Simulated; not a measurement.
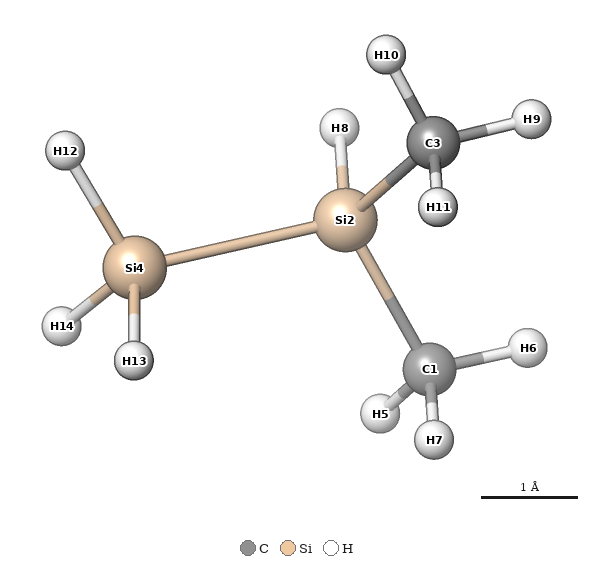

Fig. 1: The structure as given in the input (ball-and-stick view, seen at a tilt; atoms are numbered from 1 in the order of the input). Bond lengths as drawn: C–H 1.09 Å, C–Si 1.88 Å, H–Si 1.49 Å and Si–Si 2.34 Å.

# Run report: C$_{2}$H$_{10}$Si$_{2}$, molecular dynamics

- system: C$_{2}$H$_{10}$Si$_{2}$
- method: RKS revPBE-d4/6-31G*

The geometry comes from this level: PBE0-D4/def2-TZVP. Figures and captions count atoms from 1; the log counts them from 0 in places.

**What the program printed**
```
Functional definition: revPBE
  name "revPBE"
  cite "Zhang & Yang, Phys. Rev. Lett. 80, 890 (1998) doi:10.1103/PhysRevLett.80.890"
  cite "Perdew, Burke & Ernzerhof, Phys. Rev. Lett. 77, 3865 (1996) doi:10.1103/PhysRevLett.77.3865"
  parameter kappa = 1.245
  parameter beta = 0.06672455060314922
  exchange = pbe_x(kappa = kappa, mu = beta*pi^2/3)
  correlation = pbe_c(beta = beta)
1194 factors; their error is unknown
mean field evaluation 1: about -17977.9168 eV, gradient 6.4e1 eV
mean field evaluation 2: about -17966.0435 eV, gradient 8.7e1 eV
mean field evaluation 4: about -17987.7929 eV, gradient 2.9e0 eV
mean field evaluation 8: about -17987.8199 eV, gradient 2.5e-2 eV
mean field evaluation 16: about -17987.7194 eV, gradient 1.7e-4 eV
mean field -17987.71940742 eV, -661.0364957085 hartree, gradient 3.0e-5 eV, S^2 0.000000; 0 other end points of the search recorded, 0 dependent functions left out
the calculation of the forces begins
reference -17987.71945054 eV, -661.0364972932 hartree; 25, 25 occupied and 63, 63 virtual orbitals, 1194 factors
md step     0: t =     0.00 fs  T =   700.0 K  F+E_penalty+E_count = -17988.55334258 eV  E_kin = 1.085784 eV  conserved = -17987.46755859 eV  (27 SCF iters)
these checks for a lower state are left out or cut short: starts, cluster_reference, orbital_swaps, neighbouring_geometries, increment
1194 factors; their error is unknown
mean field -17987.69261363 eV, -661.0355110549 hartree, gradient 2.1e-5 eV, S^2 0.000000; 0 other end points of the search recorded, 0 dependent functions left out
the calculation of the forces begins
reference -17987.69265674 eV, -661.0355126394 hartree; 25, 25 occupied and 63, 63 virtual orbitals, 1194 factors
md step     1: t =     0.50 fs  T =   682.5 K  F+E_penalty+E_count = -17988.52558885 eV  E_kin = 1.058595 eV  conserved = -17987.46699363 eV  (28 SCF iters, 3 dispersion substeps)
[... from here on the SCF iterations and repeated set-up lines of each step are left out, up to the last step ...]
md step     2: t =     1.00 fs  T =   641.2 K  F+E_penalty+E_count = -17988.46021012 eV  E_kin = 0.994532 eV  conserved = -17987.46568020 eV  (28 SCF iters, 3 dispersion substeps)
md step     3: t =     1.50 fs  T =   589.1 K  F+E_penalty+E_count = -17988.37787442 eV  E_kin = 0.913766 eV  conserved = -17987.46411589 eV  (28 SCF iters, 3 dispersion substeps)
md step     4: t =     2.00 fs  T =   541.4 K  F+E_penalty+E_count = -17988.30273357 eV  E_kin = 0.839736 eV  conserved = -17987.46301704 eV  (28 SCF iters, 3 dispersion substeps)
md step     5: t =     2.50 fs  T =   508.6 K  F+E_penalty+E_count = -17988.25168865 eV  E_kin = 0.788844 eV  conserved = -17987.46288482 eV  (28 SCF iters, 3 dispersion substeps)
md step     6: t =     3.00 fs  T =   492.1 K  F+E_penalty+E_count = -17988.22695854 eV  E_kin = 0.763371 eV  conserved = -17987.46365759 eV  (28 SCF iters, 3 dispersion substeps)
md step     7: t =     3.50 fs  T =   484.9 K  F+E_penalty+E_count = -17988.21689172 eV  E_kin = 0.752214 eV  conserved = -17987.46478722 eV  (28 SCF iters, 3 dispersion substeps)
md step     8: t =     4.00 fs  T =   476.1 K  F+E_penalty+E_count = -17988.20401201 eV  E_kin = 0.738527 eV  conserved = -17987.46564645 eV  (28 SCF iters, 3 dispersion substeps)
md step     9: t =     4.50 fs  T =   457.0 K  F+E_penalty+E_count = -17988.17447122 eV  E_kin = 0.708803 eV  conserved = -17987.46589086 eV  (28 SCF iters, 3 dispersion substeps)
md step    10: t =     5.00 fs  T =   424.4 K  F+E_penalty+E_count = -17988.12356420 eV  E_kin = 0.658325 eV  conserved = -17987.46553111 eV  (28 SCF iters, 3 dispersion substeps)
md step    11: t =     5.50 fs  T =   381.4 K  F+E_penalty+E_count = -17988.05596430 eV  E_kin = 0.591541 eV  conserved = -17987.46479207 eV  (29 SCF iters, 3 dispersion substeps)
md step    12: t =     6.00 fs  T =   334.6 K  F+E_penalty+E_count = -17987.98253945 eV  E_kin = 0.519047 eV  conserved = -17987.46394121 eV  (29 SCF iters, 3 dispersion substeps)
md step    13: t =     6.50 fs  T =   292.4 K  F+E_penalty+E_count = -17987.91626535 eV  E_kin = 0.453605 eV  conserved = -17987.46319166 eV  (29 SCF iters, 3 dispersion substeps)
md step    14: t =     7.00 fs  T =   262.2 K  F+E_penalty+E_count = -17987.86880335 eV  E_kin = 0.406739 eV  conserved = -17987.46268142 eV  (30 SCF iters, 3 dispersion substeps)
md step    15: t =     7.50 fs  T =   249.1 K  F+E_penalty+E_count = -17987.84818734 eV  E_kin = 0.386407 eV  conserved = -17987.46248980 eV  (30 SCF iters, 3 dispersion substeps)
md step    16: t =     8.00 fs  T =   255.0 K  F+E_penalty+E_count = -17987.85744927 eV  E_kin = 0.395601 eV  conserved = -17987.46266000 eV  (30 SCF iters, 3 dispersion substeps)
md step    17: t =     8.50 fs  T =   278.3 K  F+E_penalty+E_count = -17987.89391401 eV  E_kin = 0.431652 eV  conserved = -17987.46319603 eV  (29 SCF iters, 3 dispersion substeps)
md step    18: t =     9.00 fs  T =   313.5 K  F+E_penalty+E_count = -17987.94916660 eV  E_kin = 0.486203 eV  conserved = -17987.46404729 eV  (28 SCF iters, 3 dispersion substeps)
md step    19: t =     9.50 fs  T =   352.1 K  F+E_penalty+E_count = -17988.00996531 eV  E_kin = 0.546155 eV  conserved = -17987.46507697 eV  (29 SCF iters, 3 dispersion substeps)
md step    20: t =    10.00 fs  T =   384.2 K  F+E_penalty+E_count = -17988.06051202 eV  E_kin = 0.595944 eV  conserved = -17987.46605008 eV  (29 SCF iters, 3 dispersion substeps)
md step    21: t =    10.50 fs  T =   400.5 K  F+E_penalty+E_count = -17988.08622975 eV  E_kin = 0.621300 eV  conserved = -17987.46665659 eV  (29 SCF iters, 3 dispersion substeps)
md step    22: t =    11.00 fs  T =   395.8 K  F+E_penalty+E_count = -17988.07859083 eV  E_kin = 0.613982 eV  conserved = -17987.46659687 eV  (29 SCF iters, 3 dispersion substeps)
md step    23: t =    11.50 fs  T =   371.4 K  F+E_penalty+E_count = -17988.03959284 eV  E_kin = 0.576112 eV  conserved = -17987.46573344 eV  (29 SCF iters, 3 dispersion substeps)
md step    24: t =    12.00 fs  T =   336.4 K  F+E_penalty+E_count = -17987.98354103 eV  E_kin = 0.521790 eV  conserved = -17987.46426089 eV  (29 SCF iters, 3 dispersion substeps)
md step    25: t =    12.50 fs  T =   305.4 K  F+E_penalty+E_count = -17987.93372801 eV  E_kin = 0.473735 eV  conserved = -17987.46274892 eV  (29 SCF iters, 3 dispersion substeps)
md step    26: t =    13.00 fs  T =   293.1 K  F+E_penalty+E_count = -17987.91361394 eV  E_kin = 0.454695 eV  conserved = -17987.46191756 eV  (29 SCF iters, 3 dispersion substeps)
md step    27: t =    13.50 fs  T =   307.6 K  F+E_penalty+E_count = -17987.93600315 eV  E_kin = 0.477053 eV  conserved = -17987.46220586 eV  (29 SCF iters, 3 dispersion substeps)
md step    28: t =    14.00 fs  T =   345.9 K  F+E_penalty+E_count = -17987.99652138 eV  E_kin = 0.536608 eV  conserved = -17987.46346422 eV  (29 SCF iters, 3 dispersion substeps)
md step    29: t =    14.50 fs  T =   396.2 K  F+E_penalty+E_count = -17988.07578737 eV  E_kin = 0.614623 eV  conserved = -17987.46506425 eV  (29 SCF iters, 3 dispersion substeps)
these checks for a lower state are left out or cut short: starts, cluster_reference, orbital_swaps, neighbouring_geometries, increment
1194 factors; their error is unknown
mean field -17987.33547103 eV, -661.0223863066 hartree, gradient 7.4e-6 eV, S^2 0.000000; 0 other end points of the search recorded, 0 dependent functions left out
the calculation of the forces begins
reference -17987.33551450 eV, -661.0223879040 hartree; 25, 25 occupied and 63, 63 virtual orbitals, 1194 factors
1194 factors; their error is unknown
mean field evaluation 256: about -17987.4385 eV, gradient 2.4e-1 eV
mean field -17987.33547103 eV, -661.0223863066 hartree, gradient 8.8e-6 eV, S^2 0.000000; 1 other end points of the search recorded, 0 dependent functions left out
the calculation of the forces begins
reference -17987.33551450 eV, -661.0223879040 hartree; 25, 25 occupied and 63, 63 virtual orbitals, 1194 factors
md step    30: t =    15.00 fs  T =   442.7 K  F+E_penalty+E_count = -17988.14872942 eV  E_kin = 0.686717 eV  conserved = -17987.46632096 eV  (27 SCF iters, 3 dispersion substeps)
```

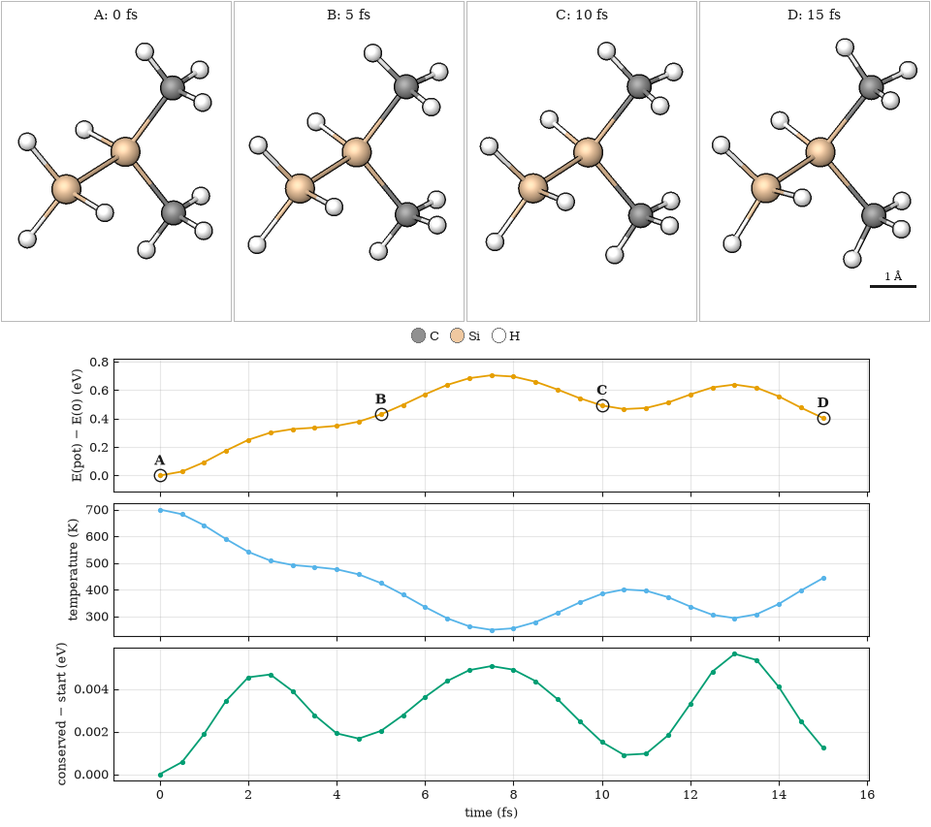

Fig. 2: Frames of the molecular dynamics (ball-and-stick, seen at a tilt) above the curves, on which the letters mark them. The trajectory kept here has 31 frames over 15 fs. The temperature starts at 700 K, ranges from 249 to 700 K and averages 339 K over the second half. The potential energy ends 0.405 eV above its first value. The conserved quantity stays within 0.0056 eV. After an unweighted best fit of the last frame on the first, the root-mean-square displacement is 0.21 Å.

```
Total energy: -17988.14877289 eV, -661.0522745985 hartree
Atom 0 at    -0.766269     1.215692    -1.344247 Å, force    -0.423005    -1.774471     0.588477 eV/Å
Atom 1 at    -0.467974     0.205922     0.351039 Å, force     1.218371     1.515913    -0.604706 eV/Å
Atom 2 at     1.226091     0.841659     1.164635 Å, force    -0.341403     0.357535    -0.250182 eV/Å
Atom 3 at    -0.145114    -2.032408    -0.077547 Å, force     0.554875    -0.712137     0.384471 eV/Å
Atom 4 at    -1.542072     0.808900    -2.027837 Å, force    -0.355207     0.146547     0.619747 eV/Å
Atom 5 at    -0.884087     2.277004    -1.213195 Å, force    -0.144879     0.818537     0.182983 eV/Å
Atom 6 at     0.111431     1.018155    -1.939895 Å, force     1.115986     0.123708    -0.222824 eV/Å
Atom 7 at    -1.453410     0.352241     1.439180 Å, force    -0.634331     0.136451     0.116657 eV/Å
Atom 8 at     1.354192     1.957786     1.258885 Å, force    -0.300469    -0.625369    -0.441958 eV/Å
Atom 9 at     1.333054     0.486343     2.192939 Å, force    -0.254891    -0.348494     0.381032 eV/Å
Atom 10 at     2.098061     0.425539     0.637262 Å, force     0.052716     0.132446    -0.268669 eV/Å
Atom 11 at    -0.024832    -2.886050     1.145451 Å, force    -0.154973     0.125929     0.381284 eV/Å
Atom 12 at     1.165390    -2.334730    -0.703584 Å, force     0.425095     0.254314    -0.335850 eV/Å
Atom 13 at    -1.091703    -2.771050    -0.907738 Å, force    -0.757885    -0.150906    -0.530462 eV/Å
Dipole moment:     0.009760     0.276897    -0.073188 e Å
```

**Trajectory as extended XYZ (Å, eV, eV/Å), 7 of the 31 frames kept, from step=0 to step=30**
```
14
Properties=species:S:1:pos:R:3:forces:R:3 step=0 time_fs=0.0 energy=-17988.55334 temperature=700.0
C    -0.7238    1.1473   -1.2769   -0.0135   0.0195  -0.0410
Si   -0.3963    0.2304    0.3279   -0.1241  -0.3269   0.0605
C     1.1436    0.8925    1.1728    0.0375   0.0125   0.0259
Si   -0.1661   -2.0648   -0.0871   -0.0242   0.2241   0.0419
H    -1.6321    0.7831   -1.7619   -0.3093  -0.1131  -0.1823
H    -0.8455    2.2176   -1.0906   -0.0431   0.3733   0.0478
H     0.1069    1.0181   -1.9752    0.2759  -0.0373  -0.2448
H    -1.5661    0.4128    1.2389   -0.2002   0.0332   0.1563
H     1.0388    1.9605    1.3815   -0.0202   0.3701   0.0774
H     1.3265    0.3794    2.1195    0.0798  -0.1663   0.3279
H     2.0239    0.7567    0.5396    0.3054  -0.0413  -0.2064
H     0.0841   -2.8208    1.1722    0.0460  -0.1572   0.2086
H     0.9827   -2.3169   -1.0042    0.1941  -0.0667  -0.1569
H    -1.3893   -2.6249   -0.7274   -0.2043  -0.1238  -0.1151
14
Properties=species:S:1:pos:R:3:forces:R:3 step=5 time_fs=2.5 energy=-17988.25169 temperature=508.6
C    -0.7302    1.1664   -1.2990   -1.6066  -1.6716   1.3016
Si   -0.4081    0.2176    0.3290   -0.3732   0.8956   0.5298
C     1.1667    0.8901    1.1852   -1.0909   1.3825  -1.7739
Si   -0.1629   -2.0498   -0.0830   -0.5365  -1.1168  -0.7313
H    -1.6614    0.7886   -1.7647    0.3535  -0.0265  -0.2533
H    -0.8464    2.2001   -1.1516   -0.2475   1.9292   0.4948
H     0.1266    1.0285   -1.8817    1.5170  -0.4396  -1.6182
H    -1.5478    0.4285    1.3328    0.1624  -0.1509  -0.3572
H     1.0968    2.0065    1.3287    0.0282  -0.8092   0.1199
H     1.2688    0.3605    2.0854    0.5038  -0.6908   1.8007
H     1.9913    0.6878    0.5122    0.7360  -0.1022  -0.1870
H     0.0989   -2.8795    1.1286   -0.0852   0.0229   0.3580
H     1.0395   -2.3879   -0.9347   -0.0787   0.2334  -0.1063
H    -1.3945   -2.7279   -0.7926    0.7176   0.5440   0.4225
14
Properties=species:S:1:pos:R:3:forces:R:3 step=10 time_fs=5.0 energy=-17988.12356 temperature=424.4
C    -0.7429    1.1788   -1.3155    0.2610  -0.2225   0.6962
Si   -0.4207    0.2066    0.3312   -0.3360   1.7925   0.8319
C     1.1851    0.8930    1.1900   -0.5669  -0.5045  -0.9929
Si   -0.1607   -2.0372   -0.0804   -0.2781  -2.2384  -0.8908
H    -1.6722    0.7921   -1.7830    0.5473   0.0021  -0.3846
H    -0.8591    2.2756   -1.1871    0.0273  -0.2640   0.2424
H     0.2154    1.0172   -1.8694   -0.7607  -0.0553  -0.3661
H    -1.5211    0.4356    1.4066    0.2636  -0.2609  -0.6574
H     1.1560    2.0107    1.2838   -0.0133  -0.7448   0.2977
H     1.2387    0.3116    2.1385    0.4516   0.6257  -0.1693
H     1.9971    0.6144    0.4780    0.1050   0.1343   0.6024
H     0.1085   -2.9362    1.1052   -0.2444   0.3445   0.2542
H     1.0915   -2.4449   -0.8715   -0.3522   0.5203  -0.0510
H    -1.3604   -2.8000   -0.8345    0.8958   0.8707   0.5872
14
Properties=species:S:1:pos:R:3:forces:R:3 step=15 time_fs=7.5 energy=-17987.84819 temperature=249.1
C    -0.7547    1.1896   -1.3282    1.6058   0.7101   0.5260
Si   -0.4340    0.1995    0.3351    0.0637   2.2410   0.7207
C     1.2005    0.8934    1.1896   -0.3558  -2.6561  -0.4658
Si   -0.1591   -2.0293   -0.0795    0.2893  -2.6444  -0.5448
H    -1.6528    0.7954   -1.8242    0.2488  -0.0475  -0.4719
H    -0.8710    2.3412   -1.2074    0.1903  -1.6849   0.0637
H     0.2664    1.0021   -1.8832   -1.9356   0.2835   0.3358
H    -1.4803    0.4278    1.4427    0.0313  -0.2418  -0.5959
H     1.2144    1.9763    1.2564   -0.0564   0.4121   0.4003
H     1.2358    0.2957    2.1876    0.3924   1.2685  -1.2874
H     2.0110    0.5488    0.4772   -0.2125   0.3362   0.9096
H     0.1038   -2.9726    1.0970   -0.3408   0.5901   0.1524
H     1.1238   -2.4716   -0.8118   -0.3762   0.6668  -0.1015
H    -1.2756   -2.8220   -0.8430    0.4557   0.7663   0.3586
14
Properties=species:S:1:pos:R:3:forces:R:3 step=20 time_fs=10.0 energy=-17988.06051 temperature=384.2
C    -0.7593    1.2033   -1.3382    0.8639  -0.2794   0.7527
Si   -0.4471    0.1971    0.3405    0.6654   2.2501   0.1615
C     1.2138    0.8816    1.1866   -0.8408  -1.9648  -0.7562
Si   -0.1568   -2.0268   -0.0798    1.0410  -1.9900   0.2474
H    -1.6176    0.7963   -1.8918    0.0652   0.0086  -0.1927
H    -0.8730    2.3172   -1.2226    0.0644  -0.7728   0.1460
H     0.2122    1.0020   -1.8816   -0.8332   0.2286   0.0111
H    -1.4388    0.4060    1.4450   -0.4399  -0.1091  -0.1826
H     1.2696    1.9609    1.2515   -0.0982   0.5366   0.2315
H     1.2560    0.3491    2.1695    0.2656   0.5593  -0.3266
H     2.0162    0.5016    0.5261    0.2506   0.1857   0.3053
H     0.0791   -2.9749    1.0987   -0.3348   0.6032   0.1927
H     1.1350   -2.4592   -0.7587   -0.0932   0.6231  -0.2452
H    -1.1665   -2.8010   -0.8325   -0.5760   0.1209  -0.3449
14
Properties=species:S:1:pos:R:3:forces:R:3 step=25 time_fs=12.5 energy=-17987.93373 temperature=305.4
C    -0.7602    1.2150   -1.3442   -1.3181  -2.4495   1.3142
Si   -0.4588    0.1994    0.3462    1.2007   1.9486  -0.4759
C     1.2229    0.8608    1.1794   -1.2986   0.5966  -1.7391
Si   -0.1523   -2.0286   -0.0796    1.3918  -0.8951   0.9292
H    -1.5781    0.7983   -1.9695   -0.0382   0.1578   0.3512
H    -0.8722    2.2562   -1.2282   -0.2521   1.6870   0.3837
H     0.1176    1.0134   -1.8842    1.8062  -0.1844  -1.0761
H    -1.4231    0.3778    1.4365   -0.8149   0.0512   0.2338
H     1.3184    1.9713    1.2594   -0.2236  -0.4842  -0.1488
H     1.2919    0.4327    2.1392    0.1033  -0.6577   1.7447
H     2.0372    0.4646    0.5924    0.7853  -0.0795  -0.4489
H     0.0348   -2.9422    1.1124   -0.2562   0.3957   0.3300
H     1.1414   -2.4103   -0.7202    0.3183   0.4438  -0.3821
H    -1.0911   -2.7730   -0.8429   -1.4039  -0.5304  -1.0160
14
Properties=species:S:1:pos:R:3:forces:R:3 step=30 time_fs=15.0 energy=-17988.14873 temperature=442.7
C    -0.7663    1.2157   -1.3442   -0.4230  -1.7745   0.5885
Si   -0.4680    0.2059    0.3510    1.2184   1.5159  -0.6047
C     1.2261    0.8417    1.1646   -0.3414   0.3575  -0.2502
Si   -0.1451   -2.0324   -0.0775    0.5549  -0.7121   0.3845
H    -1.5421    0.8089   -2.0278   -0.3552   0.1465   0.6197
H    -0.8841    2.2770   -1.2132   -0.1449   0.8185   0.1830
H     0.1114    1.0182   -1.9399    1.1160   0.1237  -0.2228
H    -1.4534    0.3522    1.4392   -0.6343   0.1365   0.1167
H     1.3542    1.9578    1.2589   -0.3005  -0.6254  -0.4420
H     1.3331    0.4863    2.1929   -0.2549  -0.3485   0.3810
H     2.0981    0.4255    0.6373    0.0527   0.1324  -0.2687
H    -0.0248   -2.8861    1.1455   -0.1550   0.1259   0.3813
H     1.1654   -2.3347   -0.7036    0.4251   0.2543  -0.3358
H    -1.0917   -2.7710   -0.9077   -0.7579  -0.1509  -0.5305
```

The run was set up as follows.

**The input**
```yaml
crystal:
  periodic: [false, false, false]
  atoms:
    - {symbol: C, position_ang: [-0.723809, 1.147271, -1.276891]}
    - {symbol: Si, position_ang: [-0.396293, 0.230354, 0.327933]}
    - {symbol: C, position_ang: [1.143608, 0.892479, 1.172775]}
    - {symbol: Si, position_ang: [-0.166079, -2.064795, -0.087114]}
    - {symbol: H, position_ang: [-1.632128, 0.783076, -1.761936]}
    - {symbol: H, position_ang: [-0.845546, 2.217579, -1.090609]}
    - {symbol: H, position_ang: [0.106865, 1.018131, -1.975211]}
    - {symbol: H, position_ang: [-1.566097, 0.412761, 1.238859]}
    - {symbol: H, position_ang: [1.038825, 1.960453, 1.381456]}
    - {symbol: H, position_ang: [1.326498, 0.379410, 2.119484]}
    - {symbol: H, position_ang: [2.023906, 0.756687, 0.539554]}
    - {symbol: H, position_ang: [0.084116, -2.820758, 1.172210]}
    - {symbol: H, position_ang: [0.982723, -2.316900, -1.004222]}
    - {symbol: H, position_ang: [-1.389290, -2.624948, -0.727386]}
basis:
  gaussian: {orbitals: "6-31G*"}
hamiltonian: {xc: {name: revPBE}, dispersion: d4}
md: {timestep: 0.5 fs, n_steps: 30, ensemble: nvt_nose_hoover, temperature: 700, initial_velocities: maxwell_boltzmann, seed: 898}
```

Launch command:
```bash
dft run in.yaml --threads 4 --pin off --events-out ev --progress --plain --max-ram 10444MiB
```

**Results in brief**

- outcome: finished
- mean temperature over the second half: 339 K
- trajectory: 30 steps, 15 fs
- ensemble: nvt_nose_hoover
- temperature in the input: 700 K
- time step: 0.5 fs
- potential energy (last step): −17988.1488 eV
- mean-field energy (last step): −17987.3355 eV
- dispersion energy (last step): −0.8133 eV
- SCF solution under orbital rotations (last step): stable
- largest force (length of the vector) (last step): 2.037 eV/Å
- dipole moment (last step): 1.38 D
- hardware: 4 threads of INTEL XEON PLATINUM @ 2.30GHz, 23 GiB of memory available, shared host
- wall time: 18 s (CPU time 63 s)
- peak memory: 0.6 GiB

So short a trajectory is not equilibrated. The mean temperature stays far from the 700 K of the thermostat over the second half: the run isn't equilibrated.

Hardware used: 4 threads of Intel Xeon Platinum 8581C. The machine was shared, and the program was a development build.
